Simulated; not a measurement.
**AlAs (F-43m): least direct gap against volume**

The cell of AlAs (F-43m) is scaled evenly and the response computed anew at each volume, on one mesh.

The structure is cubic, space group F-43m (No. 216). Conventional cell: a = 5.661 Å, b = 5.661 Å, c = 5.661 Å, α = 90.00°, β = 90.00°, γ = 90.00°. Around As on site c lie 4 Al at 2.45 Å. Al on site a is surrounded by 4 As at 2.45 Å.

Method: PBE, independent particles, k-mesh 8×8×8 with interpolation inside its cells, Gaussian parameter 0.1 eV.

Launch of the response step: `dft run input.yaml --threads 4 --pin off --max-ram 8192MiB --backend cpu --events-out ev --progress --plain --runs-dir out`. The series took 32 s in all, on 4 threads of Arm Neoverse V1, on a shared host.

```tsv
V/V₀	V (Å³, primitive cell)	least direct gap (eV)
0.94	42.63	2.553
0.96	43.54	2.381
0.98	44.44	?
1.00	45.35	2.054
1.02	46.26	1.898
1.04	47.16	1.747
1.06	48.07	1.601
```

For small changes the quantity should be close to linear in ln V.

Working, on the rows shown:

| x = ln(V/V₀) | y = least direct gap |
| --- | --- |
| -0.0618754 | 2.553 |
| -0.040822 | 2.381 |
| 0 | 2.054 |
| 0.0198026 | 1.898 |
| 0.0392207 | 1.747 |
| 0.0582689 | 1.601 |

Means: x̄ = 0.0024325, ȳ = 2.039. Σ(x − x̄)(y − ȳ) = -0.08553, Σ(x − x̄)² = 0.01079. Slope = -0.08553 / 0.01079 = -7.93; intercept = ȳ − slope · x̄ = 2.0583. The line misses the rows shown by at most 0.0048 eV.

Q: What does the fit predict for the withheld row, and how well does it do?

A: At x = -0.020203 the line gives y = 2.2185 eV. The run gave 2.215 eV, so the interpolation is off by 0.0035 eV, 0.4 % of the range in the table.

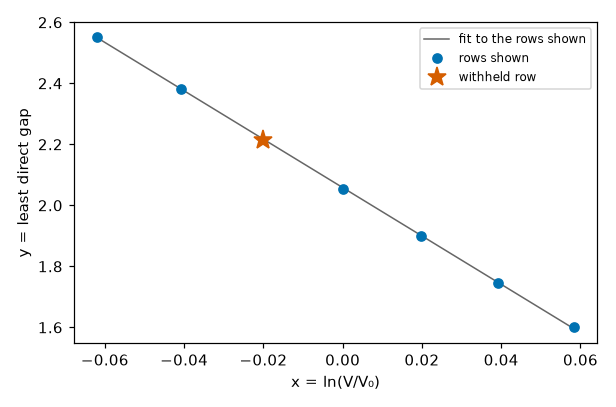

Between the rows on either side of x = 0 the slope is (1.898 − 2.215) / (0.019803 − (-0.020203)) = -7.924. That is a volume deformation potential of -7.9 eV: the least direct gap on this mesh widens by 79 meV for each per cent of compression. PBE gaps are as a rule too small. Spin-orbit coupling is left out.

[Logs are printed without paths, hosts, clocks, repeated set-up lines and the standing remarks that a program may print on its own settings, such as how far it seeks lower states.]
